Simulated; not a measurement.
**FGeH3S3: one molecule under many settings**

Aim: run FGeH3S3 under a spread of inputs, and see what each costs and gives.

Computed with an electronic-structure code, Gaussian basis. Level: the settings change from run to run.

## (1) The relaxed structure

The geometry comes from an earlier relaxation with PBE0-D4 in a triple-zeta def2 set; it is a stationary point, not always the lowest conformer.

SMILES `[F][Ge]([SH])([SH])[SH]`, 8 atoms, charge 0, spin multiplicity 1.

Atoms are counted from 1 here; the program's logs count them from 0.

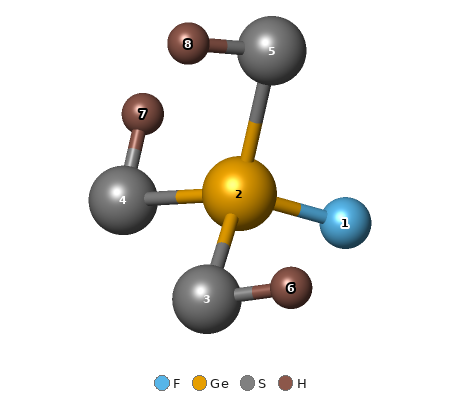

The geometry (fluorine blue, germanium amber, sulfur grey, hydrogen brown); atoms are numbered from 1 in the order of the file.

## (2) HF/def2-TZVPP

Options: high accuracy.

Contents of in.yaml:

```yaml
crystal:
  periodic: [false, false, false]
  atoms:
    - {symbol: F, position_ang: [-1.658862, 0.464966, 1.092679]}
    - {symbol: Ge, position_ang: [-0.187778, 0.216447, 0.206349]}
    - {symbol: S, position_ang: [1.494987, 0.205095, 1.619813]}
    - {symbol: S, position_ang: [0.187710, 1.892943, -1.163990]}
    - {symbol: S, position_ang: [-0.632087, -1.697910, -0.791613]}
    - {symbol: H, position_ang: [0.918775, -0.741887, 2.380923]}
    - {symbol: H, position_ang: [-0.638115, 1.385830, -2.095164]}
    - {symbol: H, position_ang: [0.607569, -1.782685, -1.304796]}
basis:
  gaussian: {orbitals: def2-TZVPP}
hamiltonian: {xc: {name: HF}}
accuracy: high
```

Run with:

```bash
> dft run in.yaml --threads 4 --pin off --events-out ev --progress --plain --max-ram 10444MiB
```

What it wrote:

```text
Functional definition: HF
  name "HF"
  cite "Fock, Z. Phys. 61, 126 (1930) doi:10.1007/BF01340294"
  parent pbe
  exchange = exact_x
  correlation = 0
4071 factors; integrals over basis functions are off by at most 3.2e-8 eV
mean field evaluation 1: about -91681.7159 eV, gradient 3.5e1 eV
mean field evaluation 2: about -91681.9858 eV, gradient 3.5e1 eV
mean field evaluation 4: about -91684.9377 eV, gradient 3.6e0 eV
mean field evaluation 8: about -91685.0144 eV, gradient 3.9e-1 eV
mean field evaluation 16: about -91685.0154 eV, gradient 4.6e-7 eV
mean field -91685.01536601 eV, -3369.3621683653 hartree, gradient 1.4e-8 eV, S^2 0.000000; 0 other end points of the search recorded, 0 dependent functions left out
reference -91685.01536601 eV, -3369.3621683653 hartree; 46, 46 occupied and 201, 201 virtual orbitals, 4071 factors
Total energy: -91685.01536601 eV, -3369.3621683653 hartree
```

Run time: 14 s. Hardware: 4 threads of Arm Neoverse V1, shared host; peak memory 1.7 GiB.

## (3) PBE0/def2-TZVPP

This run has atoms shaken by 0.08 Å, D3(BJ) dispersion.

Contents of in.yaml:

```yaml
crystal:
  periodic: [false, false, false]
  atoms:
    - {symbol: F, position_ang: [-1.641923, 0.560523, 1.204983]}
    - {symbol: Ge, position_ang: [-0.246105, 0.173676, 0.116060]}
    - {symbol: S, position_ang: [1.560718, 0.153726, 1.539345]}
    - {symbol: S, position_ang: [0.203281, 1.872548, -1.099819]}
    - {symbol: S, position_ang: [-0.652097, -1.594446, -0.760883]}
    - {symbol: H, position_ang: [0.856430, -0.805635, 2.380854]}
    - {symbol: H, position_ang: [-0.566336, 1.297131, -2.101293]}
    - {symbol: H, position_ang: [0.575294, -1.732536, -1.190253]}
basis:
  gaussian: {orbitals: def2-TZVPP}
hamiltonian: {xc: {name: PBE0}, dispersion: d3bj}
output: {forces: true}
```

The command is unchanged.

What it wrote, cut to the lines that bear on the results:

```text
Functional definition: PBE0
  name "PBE0"
  cite "Adamo & Barone, J. Chem. Phys. 110, 6158 (1999) doi:10.1063/1.478522"
  cite "Perdew, Burke & Ernzerhof, Phys. Rev. Lett. 77, 3865 (1996) doi:10.1103/PhysRevLett.77.3865"
  parent pbe
[...]
1679 factors; their error is unknown
[...]
mean field -91774.28054955 eV, -3372.6426033545 hartree, gradient 7.5e-5 eV, S^2 0.000000; 0 other end points of the search recorded, 0 dependent functions left out
[...]
reference -91774.28057629 eV, -3372.6426043371 hartree; 46, 46 occupied and 201, 201 virtual orbitals, 1679 factors
Total energy: -91774.53817142 eV, -3372.6520707836 hartree
Atom 0 at    -1.641923     0.560523     1.204983 Å, force     1.095101    -0.555063    -1.176406 eV/Å
Atom 1 at    -0.246105     0.173676     0.116060 Å, force     0.836418     3.412884     4.384438 eV/Å
Atom 2 at     1.560718     0.153726     1.539345 Å, force    -2.010513    -1.639987     0.668406 eV/Å
Atom 3 at     0.203281     1.872548    -1.099819 Å, force    -0.650131     0.111961    -1.480431 eV/Å
Atom 4 at    -0.652097    -1.594446    -0.760883 Å, force    -2.042663    -3.393395    -1.395571 eV/Å
Atom 5 at     0.856430    -0.805635     2.380854 Å, force     1.181632     1.487612    -1.215072 eV/Å
Atom 6 at    -0.566336     1.297131    -2.101293 Å, force     0.600273     0.658412     0.545643 eV/Å
Atom 7 at     0.575294    -1.732536    -1.190253 Å, force     0.989883    -0.082423    -0.331009 eV/Å
Dipole moment:     0.148107    -0.381055    -0.510691 e Å
```

Run time: 6 s. Hardware: 4 threads of Arm Neoverse V1, shared host; peak memory 0.97 GiB.

Largest force 5.619 eV/Å, dipole 3.14 D.

## (4) PBE0-DH/aug-pcseg-2

Set apart from the defaults: charge +1, multiplicity 2, atoms shaken by 0.15 Å.

Contents of in.yaml:

```yaml
crystal:
  periodic: [false, false, false]
  atoms:
    - {symbol: F, position_ang: [-1.661609, 0.737857, 0.963018]}
    - {symbol: Ge, position_ang: [-0.108637, 0.513547, 0.060903]}
    - {symbol: S, position_ang: [1.477203, 0.197771, 1.804787]}
    - {symbol: S, position_ang: [0.205391, 1.932530, -1.360918]}
    - {symbol: S, position_ang: [-0.684762, -1.755835, -0.686900]}
    - {symbol: H, position_ang: [0.774566, -0.630866, 2.296152]}
    - {symbol: H, position_ang: [-0.490766, 1.240202, -1.960042]}
    - {symbol: H, position_ang: [0.591736, -1.943015, -1.393942]}
basis:
  gaussian: {orbitals: aug-pcseg-2}
total_charge: 1
magnetization: {spin_polarized: true, initial_magnetization: 1}
hamiltonian: {xc: {name: PBE0-DH}}
output: {forces: true}
```

Launched as before.

What it wrote, cut to the lines that bear on the results:

```text
Functional definition: PBE0-DH
  name "PBE0-DH"
  cite "Brémond & Adamo, J. Chem. Phys. 135, 024106 (2011) doi:10.1063/1.3604569"
  cite "Perdew, Burke & Ernzerhof, Phys. Rev. Lett. 77, 3865 (1996) doi:10.1103/PhysRevLett.77.3865"
[...]
2063 factors; integrals over basis functions are off by at most 7.8e-4 eV
[...]
mean field -91755.74408320 eV, -3371.9614007804 hartree, gradient 7.6e-6 eV, S^2 0.764919; 2 other end points of the search recorded, 0 dependent functions left out
25 core orbitals not correlated: weight in the atoms' cores, before any rotation towards them, 1.000 or more for the frozen orbitals, at most 0.000 for the correlated occupied ones
reference -91755.74411866 eV, -3371.9614020836 hartree; 21, 20 occupied and 278, 279 virtual orbitals, 2063 factors
second order -31.70129167 eV of doubles, -0.00000000 eV of singles
[...]
Total energy: -91759.70678012 eV, -3372.1070272062 hartree
Atom 0 at    -1.661609     0.737857     0.963018 Å, force     2.109464    -0.537891    -1.420531 eV/Å
Atom 1 at    -0.108637     0.513547     0.060903 Å, force    -1.350042    -2.031352     5.156849 eV/Å
Atom 2 at     1.477203     0.197771     1.804787 Å, force     2.128557     4.050556    -4.423055 eV/Å
Atom 3 at     0.205391     1.932530    -1.360918 Å, force     5.534491     6.142313     2.855241 eV/Å
Atom 4 at    -0.684762    -1.755835    -0.686900 Å, force     2.580198     0.793339    -0.698937 eV/Å
Atom 5 at     0.774566    -0.630866     2.296152 Å, force    -3.590590    -4.039012     2.667156 eV/Å
Atom 6 at    -0.490766     1.240202    -1.960042 Å, force    -5.340713    -4.635952    -5.217410 eV/Å
Atom 7 at     0.591736    -1.943015    -1.393942 Å, force    -2.071364     0.257998     1.080687 eV/Å
Dipole moment:     0.336360    -0.766374    -0.675236 e Å
```

Run time: 1.9 min. Hardware: 4 threads of Arm Neoverse V1, shared host; peak memory 2.2 GiB.

Largest force 8.788 eV/Å, ⟨S²⟩ 0.765.

## (5) SVWN5/aug-cc-pVTZ

Options: density fitting with def2-universal-jkfit.

Contents of in.yaml:

```yaml
crystal:
  periodic: [false, false, false]
  atoms:
    - {symbol: F, position_ang: [-1.658862, 0.464966, 1.092679]}
    - {symbol: Ge, position_ang: [-0.187778, 0.216447, 0.206349]}
    - {symbol: S, position_ang: [1.494987, 0.205095, 1.619813]}
    - {symbol: S, position_ang: [0.187710, 1.892943, -1.163990]}
    - {symbol: S, position_ang: [-0.632087, -1.697910, -0.791613]}
    - {symbol: H, position_ang: [0.918775, -0.741887, 2.380923]}
    - {symbol: H, position_ang: [-0.638115, 1.385830, -2.095164]}
    - {symbol: H, position_ang: [0.607569, -1.782685, -1.304796]}
basis:
  gaussian: {orbitals: aug-cc-pVTZ, fitting: {mean_field: def2-universal-jkfit}}
hamiltonian: {xc: {name: SVWN5}}
output: {forces: true}
```

Launched as before.

What it wrote, cut to the lines that bear on the results:

```text
Functional definition: SVWN5
  name "SVWN5"
  cite "Dirac, Proc. Camb. Phil. Soc. 26, 376 (1930) doi:10.1017/S0305004100016108"
  cite "Slater, Phys. Rev. 81, 385 (1951) doi:10.1103/PhysRev.81.385"
  cite "Vosko, Wilk & Nusair, Can. J. Phys. 58, 1200 (1980) doi:10.1139/p80-159"
[...]
781 factors; integrals over basis functions are off by at most 1.1e0 eV
[...]
mean field -91583.12414774 eV, -3365.6177351582 hartree, gradient 8.4e-5 eV, S^2 0.000000; 0 other end points of the search recorded, 0 dependent functions left out
[...]
reference -91583.12421926 eV, -3365.6177377867 hartree; 46, 46 occupied and 278, 278 virtual orbitals, 781 factors
Total energy: -91583.12421926 eV, -3365.6177377867 hartree
Atom 0 at    -1.658862     0.464966     1.092679 Å, force     0.036311    -0.023558    -0.031095 eV/Å
Atom 1 at    -0.187778     0.216447     0.206349 Å, force     0.064641    -0.040514    -0.051816 eV/Å
Atom 2 at     1.494987     0.205095     1.619813 Å, force     0.121035     0.318094    -0.285323 eV/Å
Atom 3 at     0.187710     1.892943    -1.163990 Å, force     0.251182     0.117858     0.358555 eV/Å
Atom 4 at    -0.632087    -1.697910    -0.791613 Å, force    -0.396951     0.081724     0.188263 eV/Å
Atom 5 at     0.918775    -0.741887     2.380923 Å, force    -0.195517    -0.273341     0.193206 eV/Å
Atom 6 at    -0.638115     1.385830    -2.095164 Å, force    -0.242549    -0.190240    -0.246264 eV/Å
Atom 7 at     0.607569    -1.782685    -1.304796 Å, force     0.361848     0.009976    -0.125525 eV/Å
Dipole moment:     0.248887    -0.214527    -0.230601 e Å
```

It took 3.2 s on 4 threads of Arm Neoverse V1, shared host; peak memory 0.63 GiB.

Largest force 0.453 eV/Å, dipole 1.93 D.

## (6) SVWN5/cc-pVDZ

Options: charge +1, multiplicity 2, atoms shaken by 0.08 Å.

Contents of in.yaml:

```yaml
crystal:
  periodic: [false, false, false]
  atoms:
    - {symbol: F, position_ang: [-1.759342, 0.446959, 1.081826]}
    - {symbol: Ge, position_ang: [-0.213438, 0.240051, 0.301214]}
    - {symbol: S, position_ang: [1.448455, 0.197431, 1.592180]}
    - {symbol: S, position_ang: [0.229619, 1.762182, -1.216546]}
    - {symbol: S, position_ang: [-0.612098, -1.605060, -0.762581]}
    - {symbol: H, position_ang: [0.736657, -0.733832, 2.368158]}
    - {symbol: H, position_ang: [-0.616243, 1.382158, -2.161187]}
    - {symbol: H, position_ang: [0.726404, -1.836983, -1.308138]}
basis:
  gaussian: {orbitals: cc-pVDZ}
total_charge: 1
magnetization: {spin_polarized: true, initial_magnetization: 1}
hamiltonian: {xc: {name: SVWN5}}
```

Launched as before.

What it wrote:

```text
Functional definition: SVWN5
  name "SVWN5"
  cite "Dirac, Proc. Camb. Phil. Soc. 26, 376 (1930) doi:10.1017/S0305004100016108"
  cite "Slater, Phys. Rev. 81, 385 (1951) doi:10.1103/PhysRev.81.385"
  cite "Vosko, Wilk & Nusair, Can. J. Phys. 58, 1200 (1980) doi:10.1139/p80-159"
  exchange = slater_x
  correlation = vwn5_c
1438 factors; their error is unknown
mean field evaluation 1: about -91561.9110 eV, gradient 4.3e1 eV
mean field evaluation 2: about -91396.0832 eV, gradient 1.7e2 eV
mean field evaluation 4: about -91566.9060 eV, gradient 1.5e1 eV
mean field evaluation 8: about -91568.6611 eV, gradient 9.9e-1 eV
mean field evaluation 16: about -91568.6197 eV, gradient 2.0e-3 eV
mean field evaluation 32: about -91567.4689 eV, gradient 3.0e0 eV
mean field -91568.61973215 eV, -3365.0847077167 hartree, gradient 8.2e-5 eV, S^2 0.751231; 4 other end points of the search recorded, 0 dependent functions left out
reference -91568.61976677 eV, -3365.0847089892 hartree; 46, 45 occupied and 64, 65 virtual orbitals, 1438 factors
Total energy: -91568.61976677 eV, -3365.0847089892 hartree
```

Run time: 3.3 s. Hardware: 4 threads of Arm Neoverse V1, shared host.

⟨S²⟩ 0.751.

(Continued in part 2 of 2.)
